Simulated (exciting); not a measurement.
# The I L₃ absorption edge of CsI, electron and core hole interacting

CsI in the cubic space group Pm3̄m; a = 4.567 Å. The absorbing I atom has eight Cs at 3.95 Å as nearest neighbours. The I L₃ edge comes from the Bethe–Salpeter equation on PBEsol bands in exciting, an all-electron program, with 45 empty bands on 3 × 3 × 3 k-points and a Lorentzian half width of 1.54 eV. The curves differ in how much of the interaction between the excited electron and the core hole they keep.

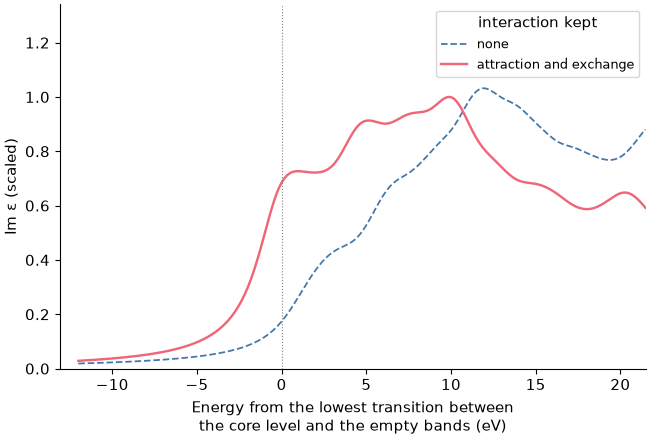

In the range drawn the curve without any interaction is highest at 11.9 eV, the one with the full interaction at 9.9 eV. Of the absorption drawn, the part below 3 eV rises from 10 to 22 %: the attraction between the electron and the hole moves weight down. The first bright line lies 0.8 eV below the plot's zero: there the electron is bound to the core hole, though the broadening merges the line with its neighbours. On 27 k-points such energies aren't converged. Small wiggles at higher energy come partly from the coarse mesh.

Values given without a source come from calculations.

Wall times in the study that this comes from, which may hold more runs than are used here (exciting, PBEsol, LAPW, CsI, 2 atoms, k-mesh 3×3×3), on shared hosts:

| run | empty bands | hardware | runs | wall time |
| --- | --- | --- | --- | --- |
| SCF | – | 4 MPI ranks of Arm Neoverse V2 | 2 | 22 to 40 s each |
| core-level BSE | 45 | 4 MPI ranks of Arm Neoverse V2 | 1 | 9.3 min |
| independent-particle core spectrum, from stored matrix elements | 45 | 4 threads of Arm Neoverse V2 | 1 | 3 s |

Each time is that of one step. Some steps read the files of earlier runs, which need not all be listed here.
